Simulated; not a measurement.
# Band-structure calculation of Ti$_{3}$AlC$_{2}$

System: Ti$_{3}$AlC$_{2}$ (P6₃/mmc, 12 atoms in the cell).
Method: DFT PBE, scalar-relativistic, plane waves, PAW, no spin polarisation.

The structure derives from an entry of the Crystallography Open Database. Figures and captions count atoms from 1; the log counts them from 0 in places.

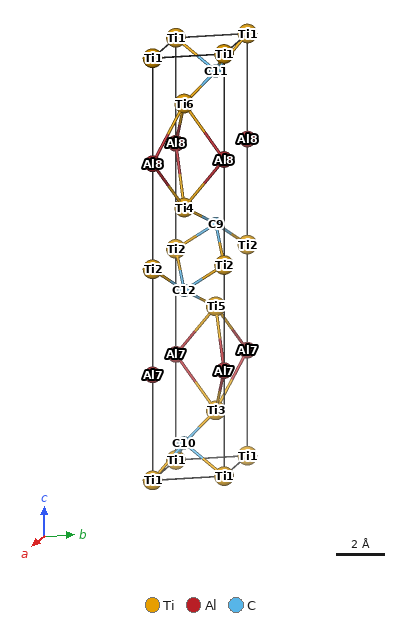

*The structure as given in the input (ball-and-stick view of the cell of the calculation, seen slightly off an axis; atoms are numbered from 1 in the order of the input).*

The input
```yaml
crystal:
  lattice:
    - [3.0789439269, 0.0, 0.0]
    - [-1.5394719635, 2.6664436575, 0.0]
    - [0.0, 0.0, 18.6588301946]
  atoms:
    - { symbol: Ti, position: [0.0, 0.0, 0.0] }
    - { symbol: Ti, position: [0.0, 0.0, 0.5] }
    - { symbol: Ti, position: [0.3333333333, 0.6666666667, 0.126837016] }
    - { symbol: Ti, position: [0.6666666667, 0.3333333333, 0.626837016] }
    - { symbol: Ti, position: [0.3333333333, 0.6666666667, 0.373162984] }
    - { symbol: Ti, position: [0.6666666667, 0.3333333333, 0.873162984] }
    - { symbol: Al, position: [0.0, 0.0, 0.25] }
    - { symbol: Al, position: [0.0, 0.0, 0.75] }
    - { symbol: C, position: [0.3333333333, 0.6666666667, 0.5693195886] }
    - { symbol: C, position: [0.6666666667, 0.3333333333, 0.0693195886] }
    - { symbol: C, position: [0.3333333333, 0.6666666667, 0.9306804114] }
    - { symbol: C, position: [0.6666666667, 0.3333333333, 0.4306804114] }
basis:
  ecutwfc: 420
kpoints:
  mp_grid: { grid: [15, 15, 2] }
  band_path:
    path:
      - [[0.0, 0.0, 0.0], [0.5, 0.0, 0.0], [0.33333333, 0.33333333, 0.0], [0.0, 0.0, 0.0], [0.0, 0.0, 0.5], [0.5, 0.0, 0.5], [0.33333333, 0.33333333, 0.5], [0.0, 0.0, 0.5]]
      - [[0.5, 0.0, 0.5], [0.5, 0.0, 0.0]]
      - [[0.33333333, 0.33333333, 0.5], [0.33333333, 0.33333333, 0.0]]
    npoints: 10
hamiltonian:
  xc: pbe
scf:
  occupations: { method: gaussian, width: 0.1 }
  n_extra_bands: 30
output:
  forces: true
  stress: true
  eigenvalues: true
  populations: true
  dos: { projected: true, de: 0.02, nscf_kmesh: { grid: [23, 23, 3] } }
  bader: false
  write_density: true
  write_potential: true
  elf: true
  volumetric_format: npy
```

Hardware: 4 threads of Arm Neoverse V2, 24 GiB of memory available, shared host.

Launched with:
```bash
dft run input.yaml --threads 4 --pin off --max-ram 10240MiB --backend cpu --events-out ev --progress --plain --runs-dir out
```

Log
```
scf.n_extra_bands = 30 over 47 filled bands (N_el = 94.0): the run solves 77 bands
Engine: dft, aarch64-unknown-linux-gnu
Pseudopotentials: kind: paw
Pseudopotential: Ti, paw, valence charge 12, recommended cutoff 420 eV (normal), Ti.paw
Pseudopotential: Al, paw, valence charge 3, recommended cutoff 420 eV (normal), Al.paw
Pseudopotential: C, paw, valence charge 4, recommended cutoff 420 eV (normal), C.paw
Functional definition: PBE
  parameter kappa = 0.804
  parameter beta = 0.06672455060314922
  exchange = pbe_x(kappa = kappa, mu = beta*pi^2/3)
  correlation = pbe_c(beta = beta)
Crystal: 12 atoms, lattice volume = 153.186 Å³
Basis set: ecut = 420 eV, 2991 PW (Γ), exchange–correlation on 48×48×250 points (8 copies of the dense FFT grid, shifted against one another)
Bands: 77, of which v1, the nominal top of the filled ones, is band 47 counted from 1 (46 counted from 0)
Symmetry: 24 space group operations
Space group: P63/mmc (ITA 194), of the structure as read, at distance tolerance 5.4e-5 Å
k-points: 54 of 450
Non-local potential: Ti, projectors of the file, l = 0: 3, l = 1: 2, l = 2: 3, l = 3: 1
Non-local potential: Al, projectors of the file, l = 0: 2, l = 1: 2, l = 2: 1
Non-local potential: C, projectors of the file, l = 0: 2, l = 1: 2, l = 2: 1
PAW form: soft (Blöchl's): semilocal exchange-correlation on the pseudo side does not see the compensation charge
PAW one-centre angular grid: Ti, 590 points (default); XC on 64 Gauss nodes
PAW one-centre angular grid: Al, 110 points (default); XC on 64 Gauss nodes
PAW one-centre angular grid: C, 110 points (default); XC on 64 Gauss nodes
Initial density: superposition of atomic densities (neutral atoms: chi_scale 0, normalization atom), corrected by the library's trained network
Initial wavefunctions: pseudopotential atomic-orbital guess
Functional: x = pbe(κ = 0.804, μ = 0.2195149727645171), c = pbe(β = 0.06672455060314922)
SCF iter   1: F=—  HF=-17086.152740 eV  |F-HF|=—  |Δ(HF+E_count)|=         —  Δρ=2.13e-3  dr2=1.74e-2  ethr=1.77e-3  ⟨swp⟩=5.0  Hψ=15518  notcnv=0  defer=332
preconditioner: auto → Kerker (q_TF=auto, 2.515 Å⁻¹)  [metal: Δε(μ)=0.035 eV  Ē_g=7.617 eV  σ=0.100 eV  W_gap=0.19  n_scr=44 (ndim 8)  ℏωp=20.3 eV  f_vac=0.000  D(μ)=4.29/eV (n_scr^D=12)]
SCF iter   2: F=—  HF=-17086.151910 eV  |F-HF|=—  |Δ(HF+E_count)|=   8.30e-4  Δρ=1.27e-3  dr2=8.00e-3  ethr=1.85e-5  ⟨swp⟩=1.1  Hψ=4829  notcnv=0  defer=421
SCF iter   3: F=—  HF=-17086.151510 eV  |F-HF|=—  |Δ(HF+E_count)|=   4.00e-4  Δρ=1.82e-4  dr2=2.71e-4  ethr=8.52e-6  ⟨swp⟩=2.0  Hψ=3544  notcnv=0  defer=421
SCF iter   4: F=—  HF=-17086.151480 eV  |F-HF|=—  |Δ(HF+E_count)|=   2.97e-5  Δρ=5.15e-5  dr2=4.02e-6  ethr=2.88e-7  ⟨swp⟩=2.0  Hψ=4020  notcnv=0  defer=421
SCF iter   5: F=—  HF=-17086.151440 eV  |F-HF|=—  |Δ(HF+E_count)|=   4.01e-5  Δρ=1.50e-5  dr2=7.50e-7  ethr=4.27e-9  ⟨swp⟩=2.9  Hψ=5304  notcnv=0  defer=421
SCF iter   6: F=-17086.151440 eV  HF=-17086.151440 eV  |F-HF|=2.33e-8  |Δ(HF+E_count)|=   6.33e-8  Δρ=3.70e-6  dr2=3.63e-8  ethr=1.06e-10  ⟨swp⟩=11.4  Hψ=27554  notcnv=0
SCF 1 converged in 6 iterations: F = -17086.151440 eV  dr2 = 3.63e-8
  greatest PAW one-centre occupation: 0.999 electrons in one spin orbital (limit 2), on the Ti atom at site 1 (counted from 0), in its partial waves of l = 0
```

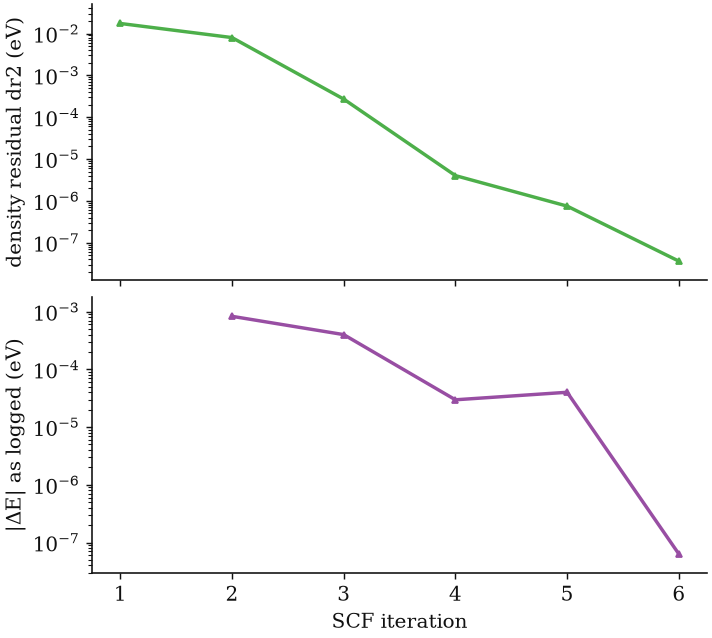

*Convergence of the self-consistent field: density residual dr2 and size of the energy change against the SCF iteration.*

The residual falls at every step.

```
NSCF: frozen V_eff on 93 k-points
NSCF: frozen V_eff on 112 k-points
SCF converged after 6 iterations
Free energy (F): -17086.151440 eV
Harris-Foulkes:  -17086.151440 eV  (|F-HF|=2.33e-8)
Internal energy: -17086.129198 eV  (E = F + TS)
E sigma→0 (E₀):  -17086.140319 eV
Entropy (-TS):   -0.022242 eV (-1.853 meV/atom)
Fermi energy:    12.253713 eV
--- Per-component energies (eV) ---
  E_band       = -891.892671
  E_kinetic    = 2040.792350
  E_local      = -8839.632593  (includes V_loc(G=0)·N_el)
  E_nonlocal   = 164.619693
  E_hartree    = 3915.771743
  E_xc         = -864.398734
  E_vxc        = -1038.629381  (∫ρ·V_xc dr)
  E_paw        = -7611.403141  (= ΣΔE_a)
  E_vpaw       = -1050.599523  (= ΣTr[D̂ρ^β])
  E_aug_tail   = 0.000782  (compensation charges beyond the density's cutoff)
  E_ewald      = -5891.879299
  E_smearing   = -0.022242  (= −TS)
  E_closure    = -0.000000  (closes the sum)
  Σ components = -17086.151440   (vs F -17086.151440, Δ=0.00e0)
--- Forces (eV/Å), atoms counted from 1 ---
  atom   1  Ti    -0.00000000     0.00000000     0.00000000
  atom   2  Ti     0.00000000     0.00000000     0.00000000
  atom   3  Ti    -0.00000000    -0.00000000     0.00040153
  atom   4  Ti     0.00000000     0.00000000     0.00040153
  atom   5  Ti    -0.00000000    -0.00000000    -0.00040153
  atom   6  Ti     0.00000000     0.00000000    -0.00040153
  atom   7  Al     0.00000000     0.00000000     0.00000000
  atom   8  Al    -0.00000000    -0.00000000     0.00000000
  atom   9  C     -0.00000000    -0.00000000     0.00489312
  atom  10  C      0.00000000     0.00000000     0.00489312
  atom  11  C     -0.00000000    -0.00000000    -0.00489312
  atom  12  C      0.00000000     0.00000000    -0.00489312
  max |Σ_I F_I| component: 1.64e-16 eV/Å
--- Stress (GPa, compression-positive) ---
        0.012821      -0.000000       0.000000
       -0.000000       0.012821       0.000000
        0.000000       0.000000       0.019814
  P = ⅓ Tr σ = 0.0152 GPa (0.152 kbar)
--- Band table (eV; the first three rows and the last of 54) ---
  k-point 0: bands = ["-44.3422", "-44.3422", "-44.2758", "-44.2758", "-44.2530", "-44.2530", "-20.8682", "-20.8673", "-20.6324", "-20.6303", "-20.4259", "-20.4259", "-20.4259", "-20.4259", "-20.4144", "-20.4132", "-20.3670", "-20.3670", "-20.3670", "-20.3670", "-20.3544", "-20.3544", "-20.3544", "-20.3544", "0.4600", "0.4852", "1.8579", "1.9381", "4.5836", "4.8241", "6.7041", "7.2396", "8.8240", "9.5581", "9.5581", "9.5596", "9.5596", "9.7244", "10.4724", "10.7676", "10.7676", "10.7718", "10.7718", "11.1691", "12.8831", "12.9668", "12.9668", "12.9758", "12.9758", "12.9998", "13.9805", "13.9805", "14.0008", "14.0008", "14.0609", "14.0609", "14.1028", "14.1028", "15.0087", "15.0087", "15.0422", "15.0422", "15.7028", "15.8811", "16.2850", "16.3459", "17.2947", "17.2947", "17.3581", "17.3581", "17.5281", "17.8183", "19.3739", "19.3739", "19.4632", "19.4632", "20.8699"]
  k-point 1: bands = ["-44.3422", "-44.3422", "-44.2758", "-44.2758", "-44.2530", "-44.2530", "-20.8677", "-20.8677", "-20.6313", "-20.6313", "-20.4259", "-20.4259", "-20.4259", "-20.4259", "-20.4138", "-20.4138", "-20.3670", "-20.3670", "-20.3670", "-20.3670", "-20.3544", "-20.3544", "-20.3544", "-20.3544", "0.4724", "0.4724", "1.8976", "1.8976", "4.6970", "4.6970", "6.9531", "6.9531", "9.2259", "9.2259", "9.5588", "9.5588", "9.5588", "9.5588", "10.7698", "10.7698", "10.7698", "10.7698", "10.8906", "10.8906", "12.9459", "12.9459", "12.9713", "12.9713", "12.9713", "12.9713", "13.9896", "13.9896", "13.9896", "13.9896", "14.0827", "14.0827", "14.0827", "14.0827", "15.0257", "15.0257", "15.0257", "15.0257", "15.7817", "15.7817", "16.3216", "16.3216", "17.3261", "17.3261", "17.3261", "17.3261", "17.6773", "17.6773", "19.4189", "19.4189", "19.4189", "19.4189", "21.0510"]
  k-point 2: bands = ["-44.3396", "-44.3396", "-44.2739", "-44.2738", "-44.2518", "-44.2517", "-20.8623", "-20.8615", "-20.6338", "-20.6318", "-20.4396", "-20.4395", "-20.4313", "-20.4313", "-20.4214", "-20.4204", "-20.3759", "-20.3758", "-20.3705", "-20.3704", "-20.3675", "-20.3674", "-20.3559", "-20.3559", "0.5356", "0.5597", "1.8981", "1.9719", "4.6695", "4.8890", "6.8037", "7.3210", "8.7273", "9.3762", "9.5872", "9.5887", "9.6309", "9.8632", "10.2516", "10.5819", "10.7494", "10.7533", "10.8316", "11.1750", "12.8263", "12.8564", "12.8924", "13.0246", "13.0355", "13.0381", "13.7154", "13.7950", "13.8639", "13.8962", "14.1326", "14.1878", "14.2071", "14.2250", "14.9727", "15.0094", "15.0266", "15.0606", "15.9151", "16.1575", "16.2593", "16.3467", "17.2046", "17.3335", "17.3486", "17.3973", "17.6992", "18.0188", "19.2255", "19.3232", "19.3445", "19.4414", "21.1599"]
  k-point 53: bands = ["-44.2686", "-44.2686", "-44.2252", "-44.2252", "-44.2252", "-44.2252", "-20.7415", "-20.7415", "-20.7414", "-20.7414", "-20.7235", "-20.7235", "-20.6091", "-20.6091", "-20.6089", "-20.6089", "-20.5922", "-20.5922", "-20.4936", "-20.4936", "-20.4929", "-20.4929", "-20.4462", "-20.4462", "2.7214", "2.7214", "2.7215", "2.7215", "7.9114", "7.9114", "8.5614", "8.5614", "8.6229", "8.6229", "9.0206", "9.0206", "9.5519", "9.5519", "9.7070", "9.7070", "10.0051", "10.0051", "10.9384", "10.9384", "11.1045", "11.1045", "11.4990", "11.4990", "12.6275", "12.6275", "14.1201", "14.1201", "14.1740", "14.1740", "14.6273", "14.6273", "14.8382", "14.8382", "15.0173", "15.0173", "15.4424", "15.4424", "15.7238", "15.7238", "15.7701", "15.7701", "17.1635", "17.1635", "17.2242", "17.2242", "17.3114", "17.3114", "17.8938", "17.8938", "18.0416", "18.0416", "18.8040"]
--- Löwdin populations: 12 sites ---
  site symbol       q [e]
     0     Ti     11.1921
     1     Ti     11.1921
     2     Ti     11.2562
     3     Ti     11.2562
     4     Ti     11.2562
     5     Ti     11.2562
     6     Al      3.4628
     7     Al      3.4628
     8      C      4.8086
     9      C      4.8086
    10      C      4.8086
    11      C      4.8086
  spilling = 0.004584 (of n_electrons = 94.000000)
```

File populations.tsv
```
# site	symbol	l	j	q
# orbitals = lowdin
# n_electrons = 94.000000
# spilling = 0.004584
0	Ti	0_3S	-	1.881203
0	Ti	0_4S	-	0.504110
0	Ti	1_3P	-	5.987058
0	Ti	2_3D	-	2.819716
1	Ti	0_3S	-	1.881203
1	Ti	0_4S	-	0.504110
1	Ti	1_3P	-	5.987058
1	Ti	2_3D	-	2.819716
2	Ti	0_3S	-	1.878415
2	Ti	0_4S	-	0.532929
2	Ti	1_3P	-	5.981045
2	Ti	2_3D	-	2.863851
3	Ti	0_3S	-	1.878415
3	Ti	0_4S	-	0.532929
3	Ti	1_3P	-	5.981045
3	Ti	2_3D	-	2.863851
4	Ti	0_3S	-	1.878415
4	Ti	0_4S	-	0.532929
4	Ti	1_3P	-	5.981045
4	Ti	2_3D	-	2.863851
5	Ti	0_3S	-	1.878415
5	Ti	0_4S	-	0.532929
5	Ti	1_3P	-	5.981045
5	Ti	2_3D	-	2.863851
6	Al	0_3S	-	1.080207
6	Al	1_3P	-	2.382580
7	Al	0_3S	-	1.080207
7	Al	1_3P	-	2.382580
8	C	0_2S	-	1.367755
8	C	1_2P	-	3.440839
9	C	0_2S	-	1.367755
9	C	1_2P	-	3.440839
10	C	0_2S	-	1.367755
10	C	1_2P	-	3.440839
11	C	0_2S	-	1.367755
11	C	1_2P	-	3.440839
```

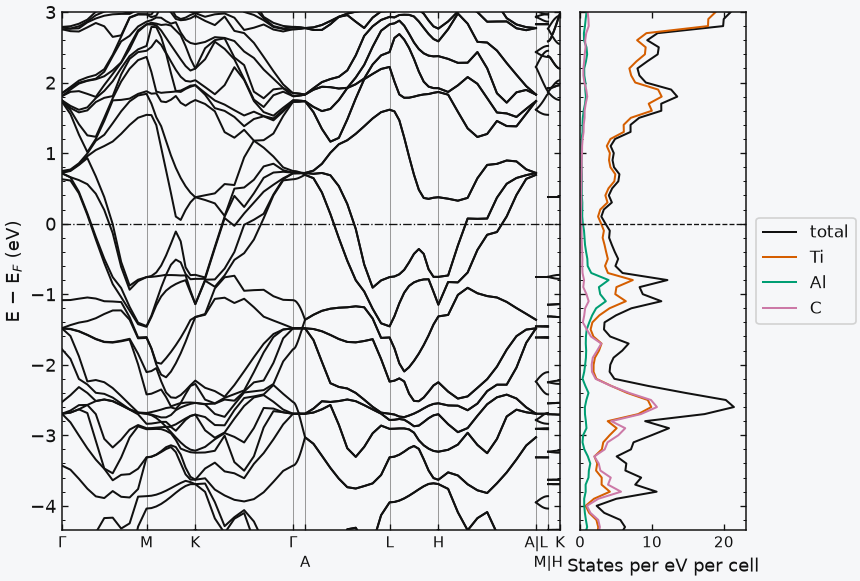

*Band structure along Γ–M–K–Γ–A–L–H–A|L–M|H–K and density of states (projected on Löwdin-orthogonalised atomic shells), with energies from the Fermi level.*

Bands cross the Fermi level: a metal at this level of theory.

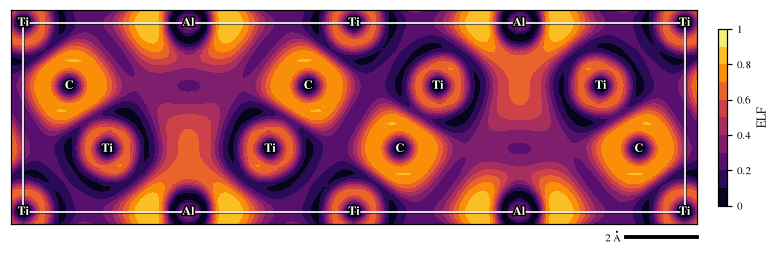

*ELF on the (110) plane of the conventional cell.*

Atoms in the plane: Ti, Al and C. Ti–C (2.08 Å): the ELF is about 0.30 at the midpoint (no shared pair; the contact is polar). Ti–Al (2.91 Å): the ELF is about 0.50 at the midpoint; no shared electron pair. Ti–C (2.20 Å): the ELF is about 0.25 at the midpoint (a polar contact without a shared pair, in a metal). The strong features right at Ti lie inside the PAW spheres (semicore, d or f shells) and say nothing about bonding. The fields are those of the smooth PAW valence density.

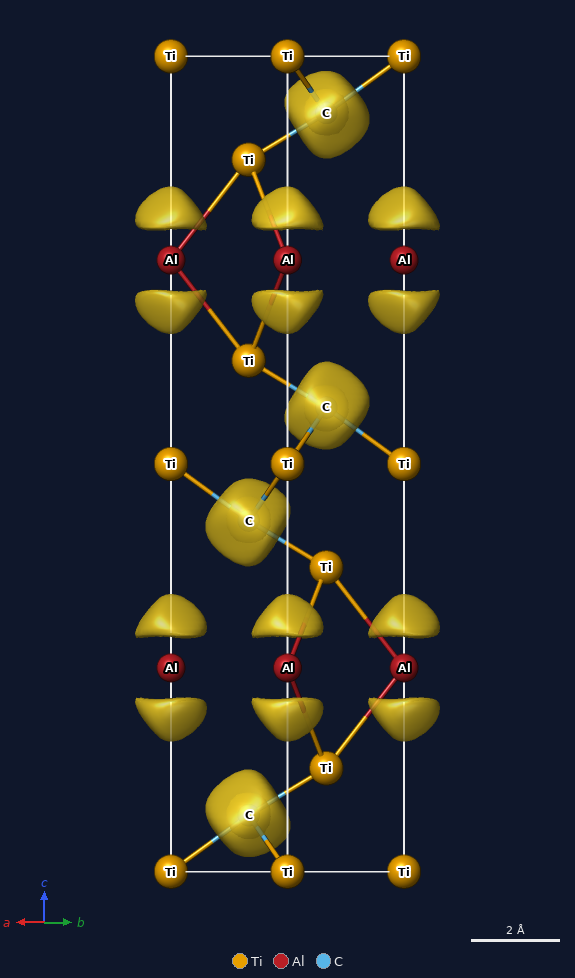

*Isosurface of the electron localisation function at 0.7 (yellow), seen along [110]. Core shells and regions of very low density are left out. Sticks mark near contacts. The outline is the cell set on symmetry axes.*

Profiles from the grid: Ti–C (2.08 Å): the ELF is about 0.30 at the midpoint; no shared pair; the contact is polar. Ti–Al (2.91 Å): the ELF is about 0.50 at the midpoint (no shared electron pair).

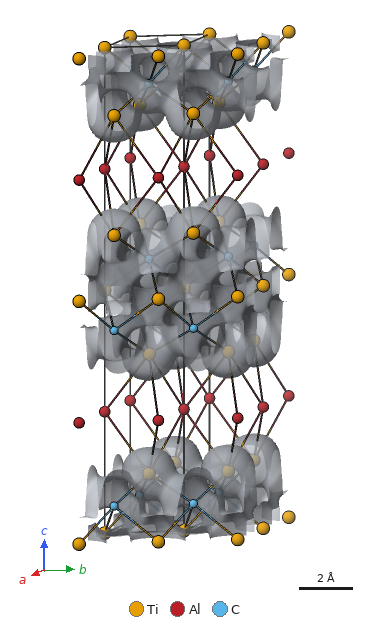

*Isosurface of the valence pseudo-density at 0.3 e/Å³ (grey), seen slightly off an axis. Sticks mark near contacts. The outline is the cell set on symmetry axes.*

At this value the density is joined into sheets; it holds about 80 % of the electrons treated as valence (semicore included). It is pinched off along the Ti–Al (2.91 Å) contacts. On the grid the lowest density along these lines, outside the cores, is 0.61 e/Å³ (Ti–C, 2.08 Å), 0.19 e/Å³ (Ti–Al, 2.91 Å) and 0.47 e/Å³ (Ti–C, 2.20 Å).

Results in brief

```tsv
quantity	value
outcome	converged
space group (tolerance 0.01 Å)	P6₃/mmc (194)
electrons treated	94
free energy	−17086.1514 eV
Fermi energy	12.254 eV
gap on the k-point mesh	none (metallic)
pressure	0.02 GPa
largest force (length of the vector)	0.005 eV/Å
wall time	27 s (CPU time 1.8 min)
peak memory	1.1 GiB
```
